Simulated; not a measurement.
# A frame of liquid (Cs,K,Rb)(I,F) from 1300 K (108 atoms): where an added charge goes

Aim: add and remove one electron in a frame of liquid (Cs,K,Rb)(I,F) from 1300 K (108 atoms), with atoms held and relaxed, and read trapping energy and localisation.

Method: Kohn-Sham DFT, PBE, PAW (set soft_2, large core), plane waves.

**1. The starting structure**

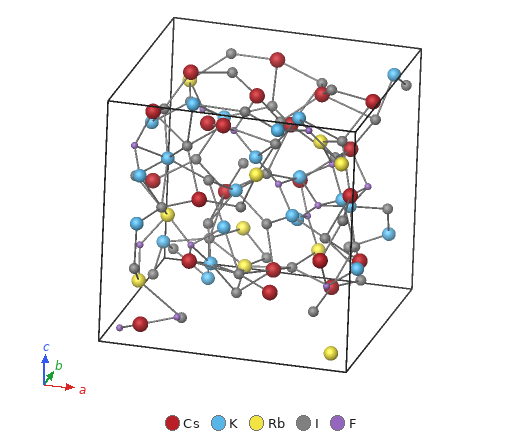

The cell as given, slightly off an axis (caesium red, potassium blue, rubidium yellow, iodine grey, fluorine purple). Bonds to atoms that aren't drawn are left out.

The cell holds 108 atoms: 22 Cs, 22 K, 10 Rb, 40 I and 14 F. Cell: a = 18.089 Å, b = 18.089 Å, c = 18.089 Å, α = 90.0°, β = 90.0°, γ = 90.0°. 108 atoms (22 Cs, 22 K, 10 Rb, 40 I, 14 F) placed at random at 2.8 g/cm³, melted at 1800 K for 10 ps at fixed volume with the Lennard-Jones and Coulomb ion parameters for SPC/E (Joung and Cheatham, J. Phys. Chem. B 112, 9020 (2008)), full charges. Snapshot at the end of a hold of 20 ps at 1300 K and fixed volume.

Limits known from the start: The network of bonds at the start is that of the classical potential that made the cell, and needn't be the one that DFT or experiment would give. The ion parameters were fitted for water, not for melts, so the starting structure of this cell may lie well off the real melt's. Sampling is at Γ alone, for a cell whose shortest periodic width is 18 Å. The levels lack spin–orbit coupling, which is large for the heavy elements here. The liquid is relaxed first, so the results are those of a frozen frame at zero temperature.

**2. Single point at the start**

A single point comes first, to see the forces before anything moves.

Input file input.yaml:

```yaml
crystal:
  lattice:
    - [18.0892, 0.0, 0.0]
    - [0.0, 18.0892, 0.0]
    - [0.0, 0.0, 18.0892]
  atoms:
    - { symbol: Cs, position: [0.91418, 0.29656, 0.62081] }
    - { symbol: Cs, position: [0.29901, 0.74985, 0.40166] }
    - { symbol: Cs, position: [0.3863, 0.32317, 0.83544] }
    - { symbol: Cs, position: [0.543, 0.77714, 0.70151] }
    - { symbol: Cs, position: [0.02966, 0.64906, 0.44689] }
    - { symbol: Cs, position: [0.31418, 0.14693, 0.32322] }
    - { symbol: Cs, position: [0.80188, 0.7191, 0.65414] }
    - { symbol: Cs, position: [0.95632, 0.43508, 0.97042] }
    - { symbol: Cs, position: [0.58408, 0.42545, 0.22513] }
    - { symbol: Cs, position: [0.35309, 0.11396, 0.5959] }
    - { symbol: Cs, position: [0.20462, 0.49213, 0.9751] }
    - { symbol: Cs, position: [0.79504, 0.52609, 0.14558] }
    - { symbol: Cs, position: [0.64788, 0.13027, 0.2414] }
    - { symbol: Cs, position: [0.26921, 0.53926, 0.75486] }
    - { symbol: Cs, position: [0.55995, 0.89157, 0.43387] }
    - { symbol: Cs, position: [0.44641, 0.90734, 0.91382] }
    - { symbol: Cs, position: [0.1247, 0.23135, 0.89194] }
    - { symbol: Cs, position: [0.68743, 0.68407, 0.87889] }
    - { symbol: Cs, position: [0.15555, 0.03851, 0.0773] }
    - { symbol: Cs, position: [0.94184, 0.38105, 0.32382] }
    - { symbol: Cs, position: [0.87696, 0.0031, 0.44784] }
    - { symbol: Cs, position: [0.46681, 0.523, 0.90016] }
    - { symbol: K, position: [0.66496, 0.37313, 0.47945] }
    - { symbol: K, position: [0.13189, 0.01145, 0.502] }
    - { symbol: K, position: [0.82074, 0.5441, 0.50666] }
    - { symbol: K, position: [0.98431, 0.17765, 0.36663] }
    - { symbol: K, position: [0.31013, 0.129, 0.98168] }
    - { symbol: K, position: [0.60745, 0.68527, 0.34869] }
    - { symbol: K, position: [0.16525, 0.33251, 0.6674] }
    - { symbol: K, position: [0.03675, 0.56758, 0.71887] }
    - { symbol: K, position: [0.94673, 0.79385, 0.95673] }
    - { symbol: K, position: [0.11171, 0.11032, 0.6645] }
    - { symbol: K, position: [0.90994, 0.95393, 0.23367] }
    - { symbol: K, position: [0.49775, 0.41672, 0.68598] }
    - { symbol: K, position: [0.80934, 0.71339, 0.41946] }
    - { symbol: K, position: [0.23651, 0.76818, 0.02666] }
    - { symbol: K, position: [0.40417, 0.32322, 0.41435] }
    - { symbol: K, position: [0.68544, 0.0052, 0.96472] }
    - { symbol: K, position: [0.39323, 0.5363, 0.4927] }
    - { symbol: K, position: [0.33859, 0.39747, 0.22975] }
    - { symbol: K, position: [0.70587, 0.25846, 0.93011] }
    - { symbol: K, position: [0.2544, 0.85405, 0.66908] }
    - { symbol: K, position: [0.07164, 0.68723, 0.18483] }
    - { symbol: K, position: [0.63269, 0.59624, 0.55882] }
    - { symbol: Rb, position: [0.09948, 0.89846, 0.78847] }
    - { symbol: Rb, position: [0.91703, 0.12832, 0.81144] }
    - { symbol: Rb, position: [0.66474, 0.81441, 0.18192] }
    - { symbol: Rb, position: [0.08688, 0.25681, 0.17471] }
    - { symbol: Rb, position: [0.3244, 0.94925, 0.18332] }
    - { symbol: Rb, position: [0.73913, 0.4845, 0.7577] }
    - { symbol: Rb, position: [0.16532, 0.36567, 0.42036] }
    - { symbol: Rb, position: [0.57885, 0.11633, 0.72743] }
    - { symbol: Rb, position: [0.40913, 0.66245, 0.13513] }
    - { symbol: Rb, position: [0.9138, 0.08842, 0.03743] }
    - { symbol: I, position: [0.85999, 0.34958, 0.82295] }
    - { symbol: I, position: [0.77813, 0.32068, 0.11283] }
    - { symbol: I, position: [0.01823, 0.41513, 0.5466] }
    - { symbol: I, position: [0.50198, 0.19336, 0.55645] }
    - { symbol: I, position: [0.15236, 0.71101, 0.77026] }
    - { symbol: I, position: [0.27559, 0.19737, 0.77987] }
    - { symbol: I, position: [0.95263, 0.97117, 0.8519] }
    - { symbol: I, position: [0.42663, 0.47702, 0.09192] }
    - { symbol: I, position: [0.93473, 0.1115, 0.58412] }
    - { symbol: I, position: [0.92849, 0.84568, 0.37821] }
    - { symbol: I, position: [0.4286, 0.92196, 0.71438] }
    - { symbol: I, position: [0.87677, 0.55118, 0.31545] }
    - { symbol: I, position: [0.19082, 0.6833, 0.54526] }
    - { symbol: I, position: [0.31144, 0.96252, 0.44746] }
    - { symbol: I, position: [0.25766, 0.91458, 0.9133] }
    - { symbol: I, position: [0.54478, 0.6042, 0.7749] }
    - { symbol: I, position: [0.8186, 0.301, 0.43023] }
    - { symbol: I, position: [0.33079, 0.65391, 0.93408] }
    - { symbol: I, position: [0.90617, 0.68454, 0.80249] }
    - { symbol: I, position: [0.70234, 0.87564, 0.55218] }
    - { symbol: I, position: [0.25071, 0.31325, 0.02182] }
    - { symbol: I, position: [0.5384, 0.47252, 0.39412] }
    - { symbol: I, position: [0.74067, 0.99607, 0.14314] }
    - { symbol: I, position: [0.18612, 0.18259, 0.51788] }
    [... 24 atom lines left out ...]
    - { symbol: F, position: [0.61302, 0.82357, 0.31604] }
    - { symbol: F, position: [0.7848, 0.10826, 0.94074] }
    - { symbol: F, position: [0.05756, 0.2225, 0.7443] }
    - { symbol: F, position: [0.70547, 0.61826, 0.44241] }
    - { symbol: F, position: [0.39479, 0.4628, 0.76731] }
    - { symbol: F, position: [0.14231, 0.95676, 0.6536] }
kpoints:
  mp_grid: { grid: [1, 1, 1] }
hamiltonian:
  xc: pbe
  pseudopotentials: { kind: paw, core: large }
scf:
  occupations: { method: fermi_dirac, width: 0.112 }
output:
  forces: true
```

On the command line:

```console
$ dft run input.yaml --threads 11 --pin off --max-ram 102400MiB --backend cuda --events-out ev --progress --plain --runs-dir out
```

Numbers of over 12 decimals in the logs are rounded to 6 here.

The log of the run:

```text
band count auto-derived: 545 (N_el = 864.0; filled up to band 432; 540 by the electrons, moments and atoms)
Engine: dft, x86_64-unknown-linux-gnu
Pseudopotentials: kind: paw
Pseudopotential: Cs, paw, valence charge 9, recommended cutoff 420 eV (normal), Cs.paw
Pseudopotential: K, paw, valence charge 9, recommended cutoff 420 eV (normal), K.paw
Pseudopotential: Rb, paw, valence charge 9, recommended cutoff 420 eV (normal), Rb.paw
Pseudopotential: I, paw, valence charge 7, recommended cutoff 420 eV (normal), I.paw#standard-large-core
Pseudopotential: F, paw, valence charge 7, recommended cutoff 420 eV (normal), F.paw
Functional definition: PBE
  parameter kappa = 0.804
  parameter beta = 0.066725
  exchange = pbe_x(kappa = kappa, mu = beta*pi^2/3)
  correlation = pbe_c(beta = beta)
device memory: the entry about to start is reckoned to put 11.2 GiB on a device that reports 78.6 GiB free
GPU FFT provider: cuFFT
GPU libraries: cuBLAS 13.8.2, cuFFT 12.4.0, cuSOLVER 12.3.4
Crystal: 108 atoms, lattice volume = 5919.133 Å³
Basis set: ecut = 420 eV, 115505 PW (Γ), exchange–correlation on 250×250×250 points (8 copies of the dense FFT grid, shifted against one another)
Bands: 545, of which v1, the nominal top of the filled ones, is band 432 counted from 1 (431 counted from 0)
Symmetry: 1 space group operations
Space group: P1 (ITA 1), of the structure as read, at distance tolerance 1.8e-4 Å
k-points: 1
Non-local potential: Cs, projectors of the file, l = 0: 3, l = 1: 2, l = 2: 2, l = 3: 2
Non-local potential: K, projectors of the file, l = 0: 3, l = 1: 2, l = 2: 2
Non-local potential: Rb, projectors of the file, l = 0: 3, l = 1: 2, l = 2: 2
Non-local potential: I, projectors of the file, l = 0: 2, l = 1: 2, l = 2: 2, l = 3: 1
Non-local potential: F, projectors of the file, l = 0: 2, l = 1: 2, l = 2: 1
PAW form: soft (Blöchl's): semilocal exchange-correlation on the pseudo side does not see the compensation charge
PAW one-centre angular grid: Cs, 194 points (default); XC on 64 Gauss nodes
PAW one-centre angular grid: K, 110 points (default); XC on 64 Gauss nodes
PAW one-centre angular grid: Rb, 110 points (default); XC on 64 Gauss nodes
PAW one-centre angular grid: I, 194 points (default); XC on 64 Gauss nodes
PAW one-centre angular grid: F, 110 points (default); XC on 64 Gauss nodes
Initial density: superposition of atomic densities (chi_scale 0.1, normalization cell, long waves kept (reshape's long-wave potential 0.90 eV rms))
Initial wavefunctions: pseudopotential atomic-orbital guess
GPU buffer pool allocated for 1953125 grid points (all kernels)
GPU transforms: local potential and band sums: pruned to the plane-wave sphere, on 125×125×125
Functional: x = pbe(κ = 0.804, μ = 0.219515), c = pbe(β = 0.066725)
SCF iter   1: F=—  HF=-409846.399139 eV  |F-HF|=—  |Δ(HF+E_count)|=         —  Δρ=2.22e-1  dr2=7.47e3  ethr=3.10e-3  ⟨swp⟩=16.0  Hψ=3859  notcnv=0
preconditioner: auto → LDOS  [metal: Δε(μ)=0.036 eV  Ē_g=4.886 eV  σ=0.112 eV  W_gap=0.08  n_scr=750 (ndim 8)  ℏωp=8.7 eV  f_vac=0.078  D(μ)=79.66/eV (n_scr^D=388)  β→1.0]
SCF iter   2: F=—  HF=-417227.993638 eV  |F-HF|=—  |Δ(HF+E_count)|=    7.38e3  Δρ=4.55e-1  dr2=8.43e4  ethr=3.10e-3  ⟨swp⟩=36.0  Hψ=20437  notcnv=0  defer=32  recentre
SCF iter   3: F=—  HF=-409542.279838 eV  |F-HF|=—  |Δ(HF+E_count)|=    7.69e3  Δρ=7.69e-2  dr2=5.43e2  ethr=3.10e-3  ⟨swp⟩=32.0  Hψ=12435  notcnv=0  defer=42
SCF iter   4: F=—  HF=-409503.137890 eV  |F-HF|=—  |Δ(HF+E_count)|=    3.91e1  Δρ=5.35e-2  dr2=4.44e2  ethr=3.10e-3  ⟨swp⟩=22.0  Hψ=4591  notcnv=0  defer=64
SCF iter   5: F=—  HF=-409466.974425 eV  |F-HF|=—  |Δ(HF+E_count)|=    3.62e1  Δρ=4.14e-2  dr2=1.31e2  ethr=3.10e-3  ⟨swp⟩=22.0  Hψ=2318  notcnv=0  defer=51
SCF iter   6: F=—  HF=-409446.637175 eV  |F-HF|=—  |Δ(HF+E_count)|=    2.03e1  Δρ=2.47e-2  dr2=1.45e2  ethr=3.10e-3  ⟨swp⟩=9.0  Hψ=1434  notcnv=0  defer=61
SCF iter   7: F=—  HF=-409439.375098 eV  |F-HF|=—  |Δ(HF+E_count)|=    7.26e0  Δρ=2.03e-2  dr2=5.07e1  ethr=3.10e-3  ⟨swp⟩=16.0  Hψ=3165  notcnv=0  defer=43
SCF iter   8: F=—  HF=-409426.480958 eV  |F-HF|=—  |Δ(HF+E_count)|=    1.29e1  Δρ=7.20e-3  dr2=1.18e1  ethr=3.10e-3  ⟨swp⟩=8.0  Hψ=1483  notcnv=0  defer=82
SCF iter   9: F=—  HF=-409424.601611 eV  |F-HF|=—  |Δ(HF+E_count)|=    1.88e0  Δρ=5.49e-3  dr2=6.10e0  ethr=1.37e-3  ⟨swp⟩=5.0  Hψ=1241  notcnv=0  defer=92
SCF iter  10: F=—  HF=-409423.633381 eV  |F-HF|=—  |Δ(HF+E_count)|=   9.68e-1  Δρ=3.91e-3  dr2=3.40e0  ethr=7.06e-4  ⟨swp⟩=5.0  Hψ=1228  notcnv=0  defer=82
[...]
SCF iter  12: F=—  HF=-409422.402637 eV  |F-HF|=—  |Δ(HF+E_count)|=   2.39e-1  Δρ=7.76e-4  dr2=2.39e-1  ethr=1.25e-4  ⟨swp⟩=7.0  Hψ=1449  notcnv=0  defer=74
SCF iter  13: F=—  HF=-409422.361494 eV  |F-HF|=—  |Δ(HF+E_count)|=   4.11e-2  Δρ=6.26e-4  dr2=1.31e-1  ethr=2.76e-5  ⟨swp⟩=4.0  Hψ=1142  notcnv=0  defer=77
SCF iter  14: F=—  HF=-409422.345080 eV  |F-HF|=—  |Δ(HF+E_count)|=   1.64e-2  Δρ=3.78e-4  dr2=8.69e-2  ethr=1.52e-5  ⟨swp⟩=5.0  Hψ=961  notcnv=0  defer=61
SCF iter  15: F=—  HF=-409422.314609 eV  |F-HF|=—  |Δ(HF+E_count)|=   3.05e-2  Δρ=3.87e-4  dr2=1.52e-2  ethr=1.01e-5  ⟨swp⟩=8.0  Hψ=1357  notcnv=0  defer=63
SCF iter  16: F=—  HF=-409422.312005 eV  |F-HF|=—  |Δ(HF+E_count)|=   2.60e-3  Δρ=9.99e-5  dr2=9.64e-4  ethr=1.76e-6  ⟨swp⟩=5.0  Hψ=1131  notcnv=0  defer=58
SCF iter  17: F=—  HF=-409422.311881 eV  |F-HF|=—  |Δ(HF+E_count)|=   1.23e-4  Δρ=5.37e-5  dr2=2.51e-4  ethr=1.12e-7  ⟨swp⟩=4.0  Hψ=1304  notcnv=0  defer=55
SCF iter  18: F=—  HF=-409422.311834 eV  |F-HF|=—  |Δ(HF+E_count)|=   4.76e-5  Δρ=2.16e-5  dr2=2.43e-5  ethr=2.91e-8  ⟨swp⟩=4.0  Hψ=1158  notcnv=0  defer=55
SCF iter  19: F=—  HF=-409422.304847 eV  |F-HF|=—  |Δ(HF+E_count)|=   6.99e-3  Δρ=8.67e-6  dr2=3.71e-6  ethr=2.82e-9  ⟨swp⟩=3.0  Hψ=994  notcnv=0  defer=54
SCF iter  20: F=—  HF=-409422.304848 eV  |F-HF|=—  |Δ(HF+E_count)|=   3.71e-7  Δρ=3.03e-6  dr2=5.55e-7  ethr=4.30e-10  ⟨swp⟩=3.0  Hψ=1015  notcnv=0  defer=54
SCF iter  21: F=-409422.304848 eV  HF=-409422.304848 eV  |F-HF|=2.31e-8  |Δ(HF+E_count)|=   1.39e-7  Δρ=1.31e-6  dr2=8.97e-8  ethr=1.16e-11  ⟨swp⟩=33.0  Hψ=6125  notcnv=0
SCF 1 converged in 21 iterations: F = -409422.304848 eV  dr2 = 8.97e-8
  greatest PAW one-centre occupation: 0.987 electrons in one spin orbital (limit 2), on the K atom at site 35 (counted from 0), in its partial waves of l = 0
SCF converged after 21 iterations
Free energy (F): -409422.304848 eV
Harris-Foulkes:  -409422.304848 eV  (|F-HF|=2.31e-8)
Internal energy: -409422.304786 eV  (E = F + TS)
E sigma→0 (E₀):  -409422.304817 eV
Entropy (-TS):   -0.000062 eV (-0.001 meV/atom)
Fermi energy:    2.334568 eV
--- Per-component energies (eV) ---
  E_band       = -7065.350168
  E_kinetic    = 17196.485107
  E_local      = -59867.279610  (includes V_loc(G=0)·N_el)
  E_nonlocal   = 7049.383173
  E_hartree    = 22163.454124
  E_xc         = -26480.309762
  E_vxc        = -13545.739595  (∫ρ·V_xc dr)
  E_paw        = -338043.148248  (= ΣΔE_a)
  E_vpaw       = -2225.167813  (= ΣTr[D̂ρ^β])
  E_aug_tail   = 0.030284  (compensation charges beyond the density's cutoff)
  E_ewald      = -31440.919854
  E_smearing   = -0.000062  (= −TS)
  E_closure    = 0.000000  (closes the sum)
  Σ components = -409422.304848   (vs F -409422.304848, Δ=0.00e0)
--- Forces (eV/Å), atoms counted from 1 ---
  atom   1  Cs    -0.82093261    -0.65496710     0.91380395
  atom   2  Cs     0.08718036     0.13042541    -0.20995711
  atom   3  Cs     0.76340579     0.64768205     0.62348113
  atom   4  Cs     0.31482092     0.25651073    -0.53662118
  atom   5  Cs    -0.47420663     0.03267413    -0.01193601
  atom   6  Cs    -0.31059442     0.14680271    -0.07410456
  atom   7  Cs     0.01101297     0.30616992    -0.70019003
  atom   8  Cs    -0.30426730     0.09097973     0.08509371
  atom   9  Cs     0.29159804    -0.16514949    -1.06054944
  atom  10  Cs    -1.04079630    -0.93115392     0.52990246
  atom  11  Cs     1.03913242     0.85023882     0.78103662
  atom  12  Cs    -0.18089307     0.17895194     0.01946811
  atom  13  Cs     0.29057444     0.19597480     0.05102396
  atom  14  Cs     0.12715130     0.36482258    -0.30889301
[...]
atom 107  F      0.06415673    -0.18882098     0.35670441
  atom 108  F      0.21313524     0.24792913    -0.08015521
  max |Σ_I F_I| component: 3.06e-5 eV/Å
```

Elapsed: 6.7 s, on 1 × NVIDIA H100 80GB HBM3 with 11 threads of AMD EPYC 7R13 (Zen 3), shared host; peak memory 2.4 GiB.

The column dr2 measures how far the density is from self-consistency, as an energy; F and HF (Harris–Foulkes) agree once it is small.

That memory is the host's; the program planned 11.2 GiB on the GPU.

The program notes that potentials were chosen by core size.

The r.m.s. force at the start is 0.42 eV/Å.

(Continued in part 2 of 5.)

[Logs are printed without paths, hosts, clocks, repeated set-up lines and the standing remarks that a program may print on its own settings, such as how far it seeks lower states.]

[Hosts, paths, dates, database ids (printed as entryN), source tags and the programs' standing remarks are cut or masked in the printed files.]
